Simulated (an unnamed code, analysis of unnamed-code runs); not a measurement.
# Charge state 0 of Se_Si in Si (Fd-3m), part 2 of 2

Aim: the structure, spin and electronic states of Se_Si in Si (Fd-3m) with charge 0. The model is a cell of 64 host atoms with 1 Si taken out and 1 Se put in.

unnamed code; plane-wave PAW DFT, r2SCAN; relaxation and single points of a defect supercell.

So far: Set-up; Geometry, r2SCAN.

### 2. Geometry, r2SCAN (continued)

Level of this step: plane-wave PAW DFT, r2SCAN; relaxation of all atoms of a defect supercell (unnamed code).

The steps of the relaxation:

| step | energy less that of the first step (eV) | largest force component (eV/Å) |
| --- | --- | --- |
| 1 | 0.0000 | 1.5433 |
| 2 | -1.6034 | 0.3883 |
| 3 | -1.7244 | 0.0673 |
| 4 | -1.7288 | 0.0425 |
| 5 | -1.7295 | 0.0388 |
| 6 | -1.7301 | 0.0075 |
| 7 | -1.7301 | 0.0075 |

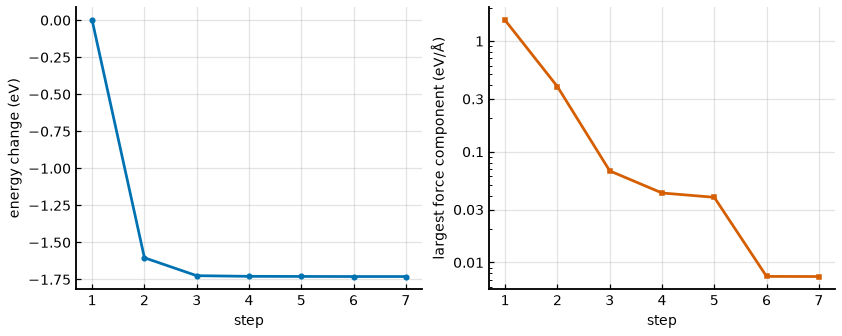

Energy and largest force along the relaxation.

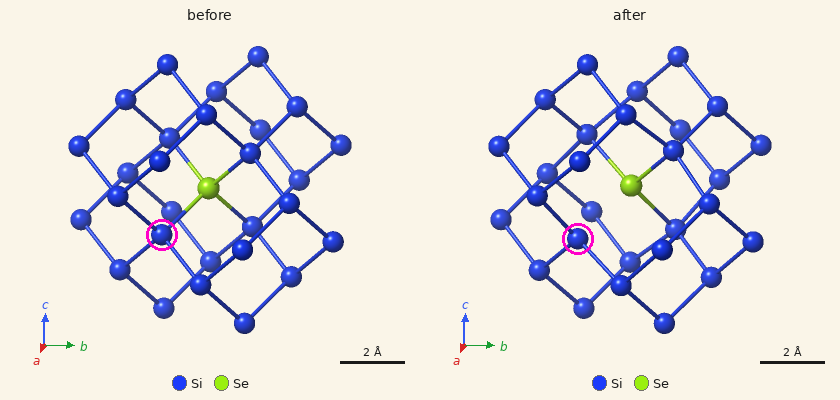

Before and after: the atoms that start within 5 Å of the centre. Si38, which moves most, is ringed if it is among them.

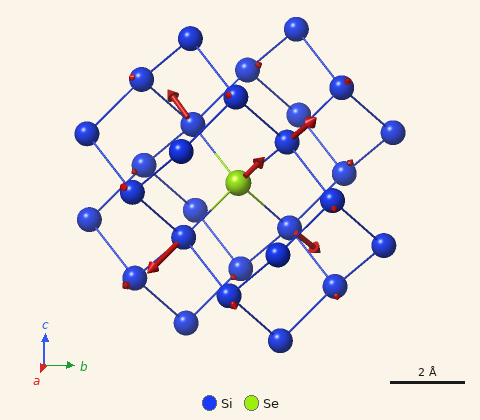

Displacements in the relaxation from the typed sites near the centre, exaggerated, the mean shift taken out; the longest in the cell stands for 0.20 Å.

The atoms that moved most (Å, from the sites as typed, ahead of the random displacement, the mean shift of all atoms taken out):

| atom | dx | dy | dz | length |
| --- | --- | --- | --- | --- |
| Si38 | 0.117 | -0.118 | -0.118 | 0.204 |
| Si23 | -0.103 | 0.104 | -0.096 | 0.175 |
| Si61 | 0.095 | 0.103 | 0.103 | 0.174 |
| Si16 | -0.102 | -0.096 | 0.103 | 0.174 |
| Se57 | -0.078 | 0.078 | 0.077 | 0.134 |
| Si34 | -0.017 | -0.024 | -0.024 | 0.038 |
| Si44 | 0.023 | -0.024 | 0.017 | 0.037 |
| Si51 | 0.024 | 0.016 | -0.024 | 0.037 |

The largest force component ends at 0.0075 eV/Å, within the tolerance of 0.01 eV/Å. The energy fell by 1.73 eV, counted from the randomly displaced start.

Neighbours of Se57 at the end:

| atom | distance (Å) |
| --- | --- |
| Si23 | 2.489 |
| Si16 | 2.490 |
| Si61 | 2.490 |
| Si38 | 2.696 |
| Si27 | 3.757 |
| Si28 | 3.757 |
| Si58 | 3.758 |
| Si50 | 3.869 |
| Si19 | 3.869 |
| Si60 | 3.869 |
| Si12 | 3.870 |
| Si59 | 3.871 |
| Si42 | 3.871 |

### 3. Levels and charges at this geometry

The relaxed structure is kept and the sampling changed to a 2×2×2 shifted mesh. This run also reports how far each state near the gap is spread, and the spin density at the nuclei.

The sampling is now a 2×2×2 shifted mesh.

File q0_M2.point/input.yaml:

```yaml
crystal:
  checkpoint: "../q0_M2.relax_smeared.run"
  host: checkpoint
basis:
  ecutwfc: 500
  xc_grid: 2
hamiltonian:
  xc: r2scan
kpoints:
  mp_grid: { grid: [2, 2, 2], shift: [0.5, 0.5, 0.5] }
magnetization:
  spin_polarized: true
  initial_magnetization: 2
  spin_locking: { lock_magnetization: hard }
scf:
  occupations: { method: fermi_dirac, width: 0.01 }
  max_iter: 80
output:
  forces: true
  eigenvalues: true
  charged_corrections:
    epsilon: 13.23
    static_epsilon: 13.23
    defect_position: [0.5, 0.5, 0.5]
  eigenstates: { localisation: true }
  populations: true
  efg: {}
  band_densities: [{ bands: [v1, v1] }, { bands: [c1, c1] }]
  write_density: true
  write_potential: true
  volumetric_format: npy
  elf: true
checkpoint:
  read: "../q0_M2.relax_smeared.run"
  write: "../q0_M2.point.run"
  compress: false
  write_wavefunctions: false
  write_every: 100000
```

Run with:

```sh
$ dft run input.yaml --threads 4 --pin off --max-ram 8478MiB --backend cpu --events-out ev --progress --plain --runs-dir out
```

Numbers of over 12 decimals in the logs are rounded to 6 here.

Output:

```text
[...]
crystal.checkpoint: the structure is that of <dir>, a `relax` run, at its step 7: its result, under r2scan at a charge of 0 e; 64 atoms read, 0 with a starting moment; crystal.structure_sha256 for this input is
[...]
Crystal: 64 atoms, lattice volume = 1290.932 Å³
Basis set: ecut = 500 eV, 32795 PW (Γ), exchange–correlation on 160×160×160 points (8 copies of the dense FFT grid, shifted against one another)
Bands: 199, of which v1, the nominal top of the filled ones, is band 134 counted from 1 (133 counted from 0)
Symmetry: 1 space group operations
[...]
k-points: 4 of 8 (time reversal used)
[...]
Stability of the state it starts from, as read at its close in the collinear treatment: not read, because the mixer in use, unlike msr1, does not test its closes by its own steps (another_mixer); its run was given moments
Starting moments: Σ|m| = 2 μB on 64 of 64 sites; this step starts from the density that it was given
[...]
SCF iter  13: F=-45737.425869 eV  HF=-45737.425869 eV  |F-HF|=9.97e-10  |Δ(HF+E_count)|=   8.58e-9  Δρ=3.13e-7 (↑3.03e-7 ↓3.13e-7)  dr2=6.65e-9  dr2_τ=1.32e-11  dr2_m=7.62e-11  M=2.000 μB ∫|m|=2.113 μB  ethr=7.05e-12  ⟨swp⟩=7.4  Hψ=7513  notcnv=0
SCF 1 converged in 13 iterations: F = -45737.425869 eV  dr2 = 6.65e-9
[...]
this state was not tested for a lower state beside it, because the mixer in use, unlike msr1, does not test its closes by its own steps (another_mixer; see scf.mixing.algorithm and scf.lower_state_search)
SCF converged after 13 iterations
Magnetization: 2.0000 μB (135.0000 up, 133.0000 down)
Absolute magnetization: 2.1115 μB (∫|ρ↑−ρ↓|, with the PAW one-centre terms)
[...]
Per-site moments (μB) at R_I (Å): [(0.00181119, 0.973225), (0.00383117, 0.969915), (0.00358001, 0.970709), [... 61 left out ...]
Free energy (F): -45737.425869 eV
[...]
Internal energy: -45737.420578 eV  (E = F + TS)
E sigma→0 (E₀):  -45737.423223 eV
Entropy (-TS):   -0.005291 eV (-0.083 meV/atom)
Fermi energy:    7.064878 (↑ 7.237458, ↓ 6.353744) eV
[...]
--- Forces (eV/Å), atoms counted from 1 ---
  atom   1  Si     0.01262932    -0.01128925    -0.01362249
  atom   2  Si     0.06997238     0.03391598     0.03452262
  [... 9 atoms left out ...]
  atom  12  Si    -0.09147167     0.05875583    -0.07694828
  [... 3 atoms left out ...]
  atom  16  Si     0.06192375     0.07245396    -0.06671866
  [... 2 atoms left out ...]
  atom  19  Si    -0.09016452    -0.07979209     0.05834604
  [... 3 atoms left out ...]
  atom  23  Si     0.06312165    -0.06686214     0.07265863
  [... 3 atoms left out ...]
  atom  27  Si    -0.11061675    -0.04077797     0.11290912
  atom  28  Si    -0.11094220     0.11064097    -0.03949572
  [... 9 atoms left out ...]
  atom  38  Si    -0.11328699     0.11565727     0.11782746
  [... 3 atoms left out ...]
  atom  42  Si     0.07971680     0.05927674     0.08895484
  [... 14 atoms left out ...]
  atom  57  Se     0.20770184    -0.20665329    -0.20272680
  [... 3 atoms left out ...]
  atom  61  Si    -0.07036674    -0.06723968    -0.06729595
  [... 3 atoms left out ...]
  max |Σ_I F_I| component: 6.18e-3 eV/Å
--- PAW observables at the nuclei: V_zz in 10²¹ V/m², potentials from the cell's mean, atoms counted from 1 ---
  [... 22 lines on atoms farther from the defect left out ...]
  atom  12  Si V_zz =    +0.758445   η = 0.1239   by run symmetry: allowed
            electrostatic potential = -1357.921390 V   contact ρ = 12788.923783 e/Å³   contact ρ_s (e/Å³): all electrons +0.093339, valence +0.092715
  [... 6 lines on atoms farther from the defect left out ...]
  atom  16  Si V_zz =    +7.811704   η = 0.0100   by run symmetry: allowed
[...]
atom  19  Si V_zz =    +0.757370   η = 0.1254   by run symmetry: allowed
[...]
atom  23  Si V_zz =    +7.813852   η = 0.0104   by run symmetry: allowed
[...]
atom  27  Si V_zz =    +0.557208   η = 0.0601   by run symmetry: allowed
[...]
atom  28  Si V_zz =    +0.559775   η = 0.0494   by run symmetry: allowed
[...]
atom  38  Si V_zz =    +7.715458   η = 0.0008   by run symmetry: allowed
[...]
atom  42  Si V_zz =    +0.761747   η = 0.1226   by run symmetry: allowed
[...]
atom  57  Se V_zz =    -7.215307   η = 0.0039   by run symmetry: allowed
[...]
atom  61  Si V_zz =    +7.815459   η = 0.0113   by run symmetry: allowed
[...]
--- Band table (eV; the first three rows and the last of 8) ---
[...]
[... further k-points left out ...]
--- Löwdin populations: 64 sites ---
  site symbol       q [e]    m [muB]
     0     Si      3.9601     0.0064
     1     Si      3.9625     0.0144
  [... 9 atoms left out ...]
    11     Si      3.9656     0.0126
  [... 3 atoms left out ...]
    15     Si      3.8619     0.1557
  [... 2 atoms left out ...]
    18     Si      3.9657     0.0126
  [... 3 atoms left out ...]
    22     Si      3.8617     0.1555
  [... 3 atoms left out ...]
    26     Si      3.9661     0.0136
    27     Si      3.9661     0.0136
  [... 9 atoms left out ...]
    37     Si      3.9123     0.2810
  [... 3 atoms left out ...]
    41     Si      3.9656     0.0126
  [... 14 atoms left out ...]
    56     Se     15.9852     0.0639
  [... 3 atoms left out ...]
    60     Si      3.8618     0.1557
  [... 3 atoms left out ...]
  spilling = 0.010279 (of n_electrons = 268.000000)
--- Band densities, each state counted as filled ---
  window                                       electrons  max residual (eV)  cut levels
  bands: [v1, v1]                    1.000000 + 1.000000             2.4e-4           0
  bands: [c1, c1]                    1.000000 + 1.000000             2.8e-4           2
```

Elapsed: 3 min, on 4 threads of Intel Xeon 6975P-C (Granite Rapids), shared host; peak memory 6.8 GiB.

In the SCF lines HF is the Harris–Foulkes energy and dr2 the Hartree energy of the density residual, in eV; the loop may stop once dr2 is under the threshold and the program's other checks hold. Hψ counts applications of the Hamiltonian.

Under r2SCAN at a 2×2×2 shifted mesh the largest force component on this structure is 0.21 eV/Å, so it isn't at rest in these settings.

From eigenstates.tsv, first k-point; energies on the run's zero. The participation number counts the atoms that a state is spread over, of 64; bands count from 0.

| spin | band | energy (eV) | occupation | participation | largest share on | share |
| --- | --- | --- | --- | --- | --- | --- |
| down | 127 | 4.962 | 1.00 | 58.1 | Si6 | 0.03 |
| down | 128 | 5.280 | 1.00 | 50.3 | Si1 | 0.04 |
| down | 129 | 5.283 | 1.00 | 50.7 | Si1 | 0.04 |
| down | 130 | 5.332 | 1.00 | 54.3 | Si9 | 0.02 |
| down | 131 | 5.795 | 1.00 | 61.9 | Si63 | 0.02 |
| down | 132 | 5.799 | 1.00 | 62.3 | Si33 | 0.02 |
| down | 133 | 6.917 | 0.00 | 28.1 | Si38 | 0.10 |
| down | 134 | 7.267 | 0.00 | 61.8 | Si38 | 0.03 |
| down | 135 | 7.302 | 0.00 | 63.4 | Si59 | 0.02 |
| down | 136 | 7.508 | 0.00 | 54.9 | Si61 | 0.05 |
| down | 137 | 7.628 | 0.00 | 53.9 | Si38 | 0.05 |
| up | 129 | 5.260 | 1.00 | 50.5 | Si1 | 0.05 |
| up | 130 | 5.314 | 1.00 | 54.4 | Si33 | 0.02 |
| up | 131 | 5.774 | 1.00 | 62.0 | Si41 | 0.02 |
| up | 132 | 5.775 | 1.00 | 62.5 | Si33 | 0.02 |
| up | 133 | 6.644 | 1.00 | 19.7 | Si38 | 0.15 |
| up | 134 | 7.160 | 1.00 | 50.4 | Se57 | 0.05 |
| up | 135 | 7.274 | 0.03 | 63.5 | Si19 | 0.02 |
| up | 136 | 7.405 | 0.00 | 51.5 | Si61 | 0.06 |
| up | 137 | 7.502 | 0.00 | 48.7 | Si38 | 0.06 |
| up | 138 | 7.635 | 0.00 | 57.5 | Si23 | 0.04 |
| up | 139 | 7.775 | 0.00 | 54.5 | Si60 | 0.03 |

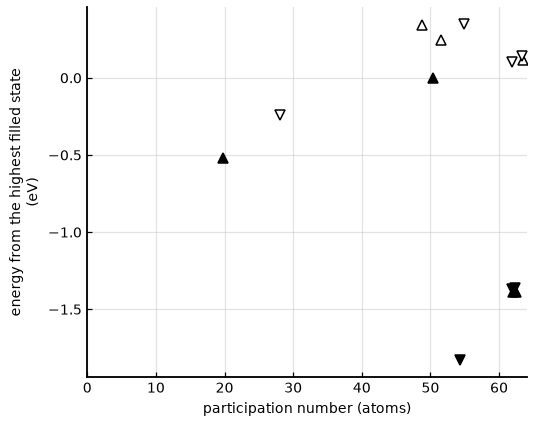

States next to the filling edge at the first k-point: energy against spread. Filled marks are occupied, open marks empty; triangles up and down are the spins.

Valence electrons by atom (Löwdin), nearest atoms first, with the excess over far atoms of the same element, which can also hold differences between inequivalent host sites (the log counts sites from 0):

| atom | distance from the centre (Å) | electrons | excess |
| --- | --- | --- | --- |
| Se57 | 0.13 | 15.985 | - |
| Si16 | 2.53 | 3.862 | -0.099 |
| Si23 | 2.53 | 3.862 | -0.099 |
| Si61 | 2.53 | 3.862 | -0.099 |
| Si38 | 2.56 | 3.912 | -0.048 |
| Si27 | 3.86 | 3.966 | 0.005 |
| Si12 | 3.86 | 3.966 | 0.005 |
| Si19 | 3.87 | 3.966 | 0.005 |

The largest moments in the atoms' spheres: Si38 0.10, Si16 0.05, Si61 0.05, Si23 0.05, Se57 0.04, Si33 0.01 μB.

Isotropic hyperfine couplings from the contact spin densities (Fermi contact term with core polarisation, no dipolar part), the largest:

| atom | isotope | distance from the centre (Å) | contact spin density (e/Å³) | A (MHz) |
| --- | --- | --- | --- | --- |
| Se57 | 77Se | 0.13 | 12.3 | 780.4 |
| Si38 | 29Si | 2.56 | 1.51 | -99.3 |
| Si16 | 29Si | 2.53 | 0.607 | -40.0 |
| Si61 | 29Si | 2.53 | 0.605 | -39.8 |
| Si23 | 29Si | 2.53 | 0.601 | -39.6 |
| Si33 | 29Si | 7.70 | 0.399 | -26.3 |
| Si9 | 29Si | 7.70 | 0.399 | -26.2 |
| Si17 | 29Si | 7.70 | 0.398 | -26.2 |
| Si46 | 29Si | 4.52 | 0.334 | -22.0 |
| Si54 | 29Si | 4.52 | 0.334 | -22.0 |

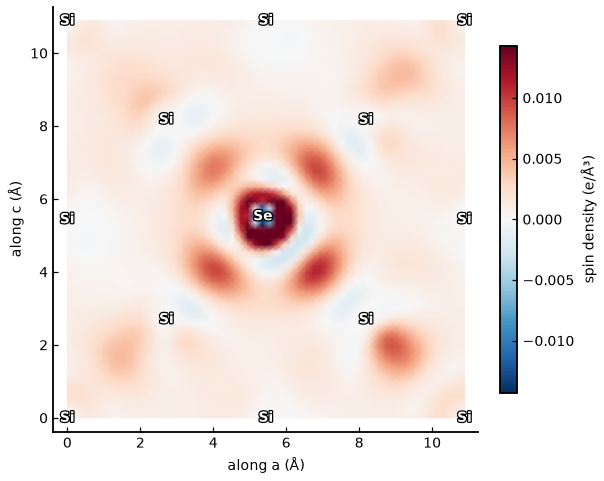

Spin density in the ac plane at fractional y = 0.500, through the centre, with atoms of Si and Se within 0.45 Å of it.

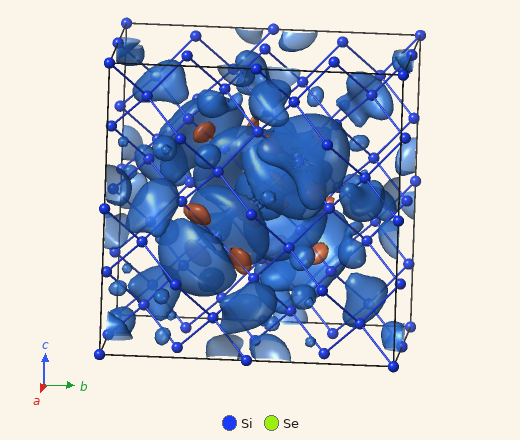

Surfaces of spin density = ±0.0027 e/Å³, which hold about 50 % of the integral of its size. The two colours are the two signs. Bonds to atoms that aren't drawn are left out.

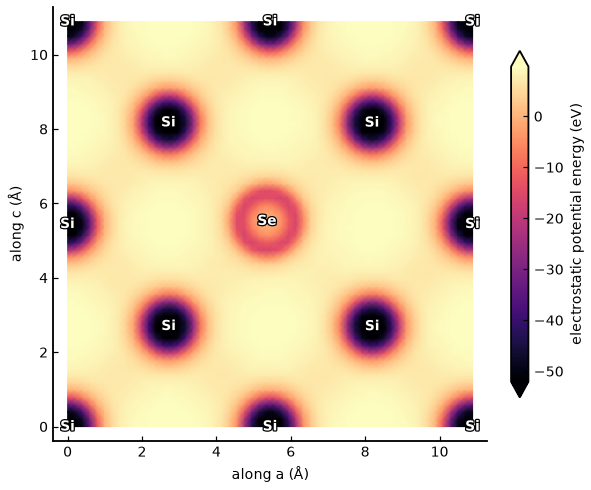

Electrostatic potential energy in the ac plane at fractional y = 0.500, through the centre, with atoms of Si and Se within 0.45 Å of it. With pseudopotentials it is smooth inside the atoms' cores, unlike the true potential.

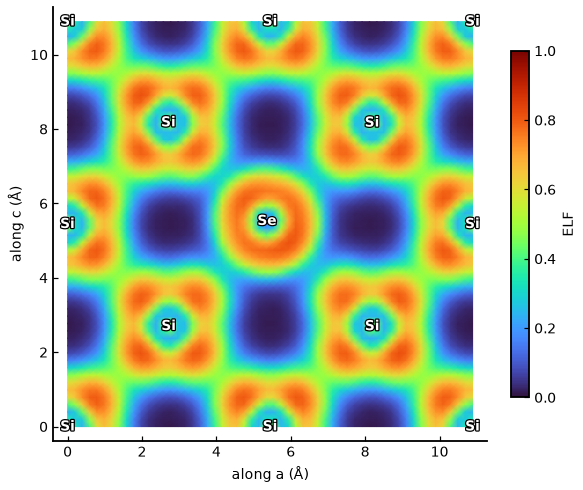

ELF in the ac plane at fractional y = 0.500, through the centre, with atoms of Si and Se within 0.45 Å of it. It is the smooth field of the valence electrons, not physical close to the nuclei.

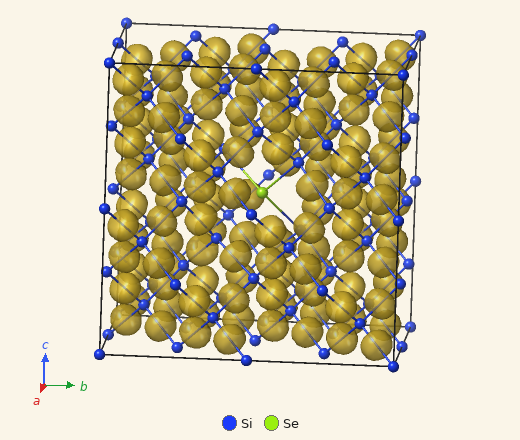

Surface of ELF = 0.85. Bonds to atoms that aren't drawn are left out.

From the caveats of place-levels on the r2SCAN run of this state at a 2×2×2 shifted mesh, each cut to its opening words:

- charge 0 (2 μB): its moments are held at its close (magnetization.spin_locking), by a field of 0.173 eV a Bohr magneton, and its energy and levels are of the state that this [...]
- charge 0 (2 μB): flagged: stability check not made

### 4. Summary of results

| Quantity | Value |
| --- | --- |
| charge | 0 |
| total moment | 2.00 μB, locked in the input |
| energy over the lowest state of this charge, uncorrected | 0.39 eV |
| energy gained in the first finished relaxation of this state as set up | 1.73 eV, from the randomly displaced start |
| largest displacement from the ideal sites | 0.20 Å |
| neighbours of Se57 | Si 2.49, Si 2.49, Si 2.49, Si 2.70, Si 3.76, Si 3.76, Si 3.76 Å |
| move of Se57 off its site | 0.13 Å |
| states at the filling edge | filled in part |

**Reading.** At charge 0 the cell relaxes by 1.73 eV from its start (a figure that depends in part on that start) in its first finished relaxation; after the last one (r2SCAN) atoms stand up to 0.20 Å from the ideal sites. place-levels (r2SCAN) holds charge 0 at 0 μB (lowest) and 2 μB (0.39 eV over the lowest), and puts (+1/0) at 0.57 eV and (0/−1) at 0.82 eV (with band filling) above the valence top, with a gap of 0.77 eV. Another run of this charge, with another spin or start, lies 0.39 eV lower under r2SCAN at a 2×2×2 shifted mesh, so this is not the ground state. The energy fell by 1.730 eV from the randomly displaced start; against the sites as typed, Si38 ends farthest off, by 0.20 Å, once the mean shift is taken out. Under r2SCAN at a 2×2×2 shifted mesh, some levels at the filling edge are filled in part, under a smearing of 0.01 eV. Under r2SCAN the spin or a carrier reads as spread out; as far as it is, those hyperfine couplings shrink as the cell grows and aren't those of a centre alone. What this leaves open: r2SCAN makes the gap too small and tends to spread out bound carriers; force components of up to 0.21 eV/Å remain in a run at the final settings.

[Logs are printed without paths, hosts, clocks, repeated set-up lines and the standing remarks that a program may print on its own settings, such as how far it seeks lower states.]

[Hosts, paths, dates, database ids (printed as entryN), source tags and the programs' standing remarks are cut or masked in the printed files.]

[A defect's name tells the site on which it was built; relaxed atoms can leave that site.]

[For some hosts the program warned that the k-mesh of the response run may be too coarse for force constants and the static dielectric constant; such warnings are not shown here.]
